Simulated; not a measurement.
## Single-point calculation, with input and output: Mg12CO13 (part 1 of 2)

System: Mg12CO13 (slab, 26 atoms in the cell).
Method: DFT PBE+D3(BJ), scalar-relativistic, plane waves, PAW, PAW set soft_1, no spin polarisation.

The structure derives from an entry of the Crystallography Open Database. Figures and captions count atoms from 1; the log counts them from 0 in places.

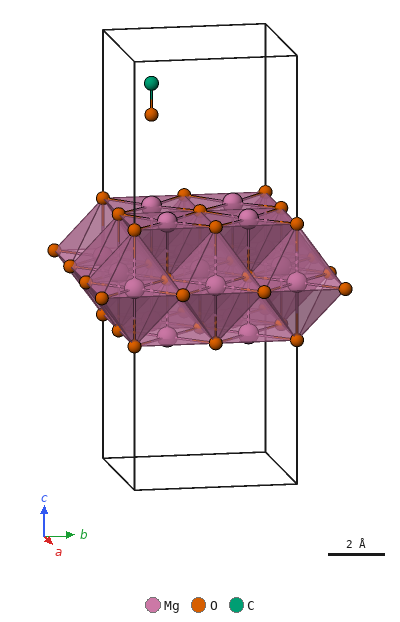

*The structure (polyhedral view of the cell of the calculation, with the vacuum cut short, seen slightly off an axis; polyhedra are completed across the faces of the cell). An atom can appear more than once, as a periodic image.*

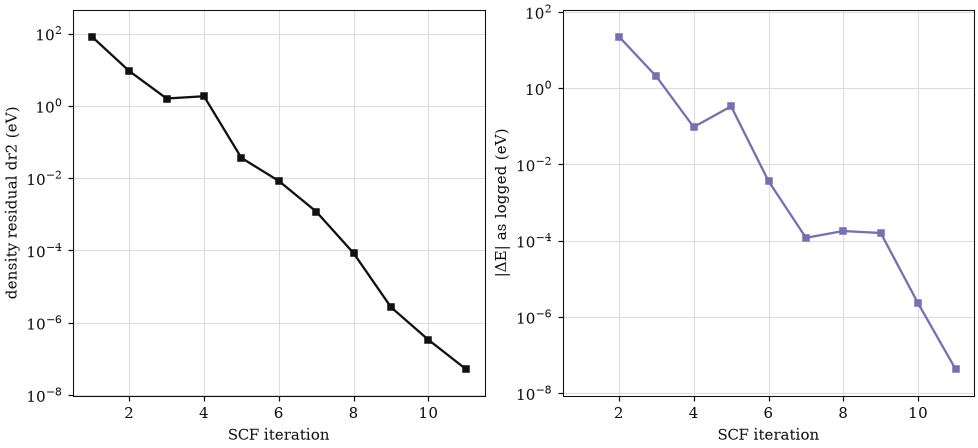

*Convergence of the self-consistent field: density residual dr2 and size of the energy change against the SCF iteration.*

The residual falls almost steadily, with no more than small rises.

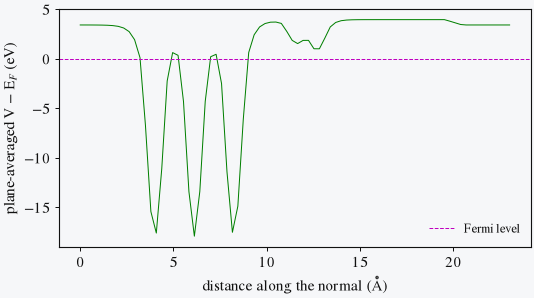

*Plane average of the electrostatic potential energy of an electron across the cell, from the Fermi level.*

The vacuum level lies 3.94 eV above the Fermi level on the upper side and 3.40 eV on the lower.

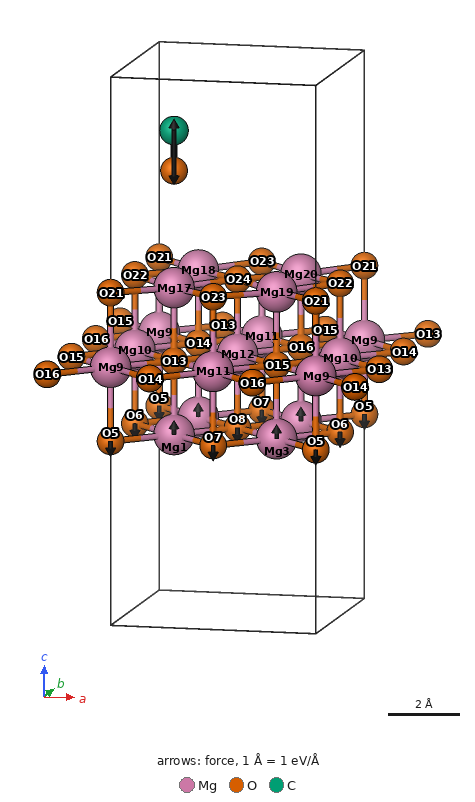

*Forces on the atoms as black arrows (ball-and-stick view of the cell of the calculation, with the vacuum cut short, seen slightly off an axis; bonded neighbours outside the cell are drawn too; atoms are numbered from 1 in the order of the input); the smallest are left out.*

The largest act on C26 (1.57 eV/Å); O25 (1.50 eV/Å). The geometry is not a stationary point of this energy.

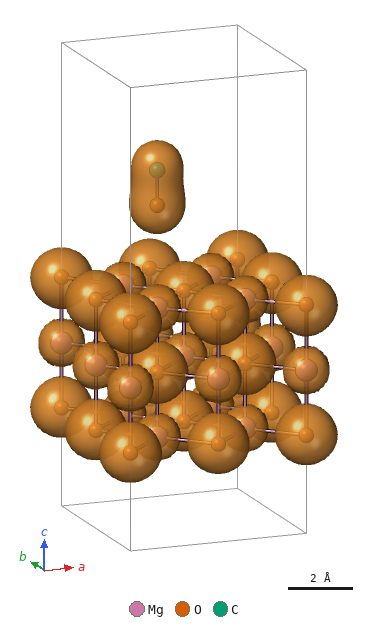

*Isosurface of the valence charge density (pseudo) at 0.4 e/Å³ (orange), seen slightly off an axis. Sticks mark near contacts.*

At this value the density breaks into separate islands; it holds about 85 % of the electrons treated as valence (semicore included). It is pinched off along the Mg–O (2.10 Å) and Mg–O (2.14 Å) contacts. On the grid the lowest density along these lines, outside the cores, is 3.7 e/Å³ (C–O, 1.15 Å), 0.29 e/Å³ (Mg–O, 2.10 Å) and 0.28 e/Å³ (Mg–O, 2.14 Å). The fields are those of the smooth PAW valence density.

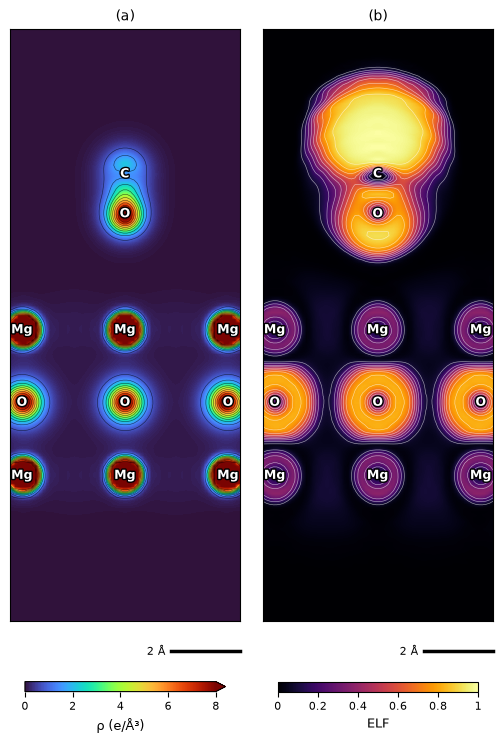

*(a) valence pseudo-density; (b) electron localisation function on the (010) plane of the calculation cell, a cut from vacuum to vacuum.*

The section cuts through Mg, O and C sites. C–O (1.15 Å): ρ at the midpoint is about 3.9 e/Å³; the ELF peaks at about 0.85 between the atoms (inside overlapping PAW spheres, so only a guide) (a multiple bond by its length, whose ELF region spreads away from the axis). Mg–O (2.10 Å): ρ at the midpoint is about 0.34 e/Å³; the ELF is about 0.35 at the midpoint. Mg–O (2.11 Å): the density is about 0.34 e/Å³ at the midpoint; the ELF is about 0.35 at the midpoint. The density dies away to nearly zero in the vacuum.

The input and output of the run follow.

### Input file
```yaml
crystal:
  lattice:
    - [5.9515779672, 0.0, 0.0]
    - [0.0, 5.9515779672, 0.0]
    - [0.0, 0.0, 23.3087017638]
  atoms:
    - { symbol: Mg, position: [0.25, 0.25, 0.1716097293] }
    - { symbol: Mg, position: [0.25, 0.75, 0.1716097293] }
    - { symbol: Mg, position: [0.75, 0.25, 0.1716097293] }
    - { symbol: Mg, position: [0.75, 0.75, 0.1716097293] }
    - { symbol: O, position: [0.0, 0.0, 0.1716097293] }
    - { symbol: O, position: [0.0, 0.5, 0.1716097293] }
    - { symbol: O, position: [0.5, 0.0, 0.1716097293] }
    - { symbol: O, position: [0.5, 0.5, 0.1716097293] }
    - { symbol: Mg, position: [0.0, 0.0, 0.2626118288] }
    - { symbol: Mg, position: [0.0, 0.5, 0.2626118288] }
    - { symbol: Mg, position: [0.5, 0.0, 0.2626118288] }
    - { symbol: Mg, position: [0.5, 0.5, 0.2626118288] }
    - { symbol: O, position: [0.25, 0.25, 0.2621885479] }
    - { symbol: O, position: [0.25, 0.75, 0.2621885479] }
    - { symbol: O, position: [0.75, 0.25, 0.2621885479] }
    - { symbol: O, position: [0.75, 0.75, 0.2621885479] }
    - { symbol: Mg, position: [0.25, 0.25, 0.3520830093] }
    - { symbol: Mg, position: [0.25, 0.75, 0.3520830093] }
    - { symbol: Mg, position: [0.75, 0.25, 0.3520830093] }
    - { symbol: Mg, position: [0.75, 0.75, 0.3520830093] }
    - { symbol: O, position: [0.0, 0.0, 0.3543183935] }
    - { symbol: O, position: [0.0, 0.5, 0.3543183935] }
    - { symbol: O, position: [0.5, 0.0, 0.3543183935] }
    - { symbol: O, position: [0.5, 0.5, 0.3543183935] }
    - { symbol: O, position: [0.25, 0.25, 0.4958964202] }
    - { symbol: C, position: [0.25, 0.25, 0.5452342174] }
basis:
  ecutwfc: 420
kpoints:
  mp_grid: { grid: [5, 5, 1] }
hamiltonian:
  xc: pbe
  pseudopotentials: { kind: paw, paw: { folder: soft_1 } }
  dispersion: d3bj
scf:
  occupations: { method: gaussian, width: 0.05 }
output:
  forces: true
  eigenvalues: true
  write_density: true
  write_potential: true
  elf: true
  volumetric_format: npy
efield:
  axis: 3
  dipole_correction: true
  ramp_width: 0.04
```

Launched with:
```bash
dft run input.yaml --threads 4 --pin off --max-ram 12288MiB --backend cpu --events-out ev --progress --plain --runs-dir out
```

### What the program printed
```
Engine: dft, x86_64-unknown-linux-gnu
Pseudopotentials: kind: paw
Pseudopotential: Mg, paw, valence charge 10, recommended cutoff 420 eV (normal), [file]
Pseudopotential: O, paw, valence charge 6, recommended cutoff 420 eV (normal), [file]
Pseudopotential: C, paw, valence charge 4, recommended cutoff 420 eV (normal), [file]
Functional definition: PBE
  parameter kappa = 0.804
  parameter beta = 0.06672455060314922
  exchange = pbe_x(kappa = kappa, mu = beta*pi^2/3)
  correlation = pbe_c(beta = beta)
Crystal: 26 atoms, lattice volume = 825.624 Å³
Basis set: ecut = 420 eV, 16045 PW (Γ), exchange–correlation on 80×80×320 points (8 copies of the dense FFT grid, shifted against one another)
Bands: 127, of which v1, the nominal top of the filled ones, is band 101 counted from 1 (100 counted from 0)
Symmetry: 8 space group operations
Space group: P4mm (ITA 99), of the structure as read, at distance tolerance 9.4e-5 Å
k-points: 6 of 25
Non-local potential: Mg, projectors of the file, l = 0: 3, l = 1: 2, l = 2: 1
Non-local potential: O, projectors of the file, l = 0: 2, l = 1: 2, l = 2: 1
Non-local potential: C, projectors of the file, l = 0: 2, l = 1: 2, l = 2: 1
PAW form: soft (Blöchl's): semilocal exchange-correlation on the pseudo side does not see the compensation charge
PAW one-centre angular grid: Mg, 110 points (default); XC on 64 Gauss nodes
PAW one-centre angular grid: O, 110 points (default); XC on 64 Gauss nodes
PAW one-centre angular grid: C, 110 points (default); XC on 64 Gauss nodes
Initial wavefunctions: pseudopotential atomic-orbital guess
Functional: x = pbe(κ = 0.804, μ = 0.2195149727645171), c = pbe(β = 0.06672455060314922)
```

Run time: a run of the PBE+D3(BJ) single point behind this (26 atoms in its input) took 28 s on 4 threads of Arm Neoverse V2, with a peak memory of 2.2 GiB. The host was shared with other jobs. The program was a development build.
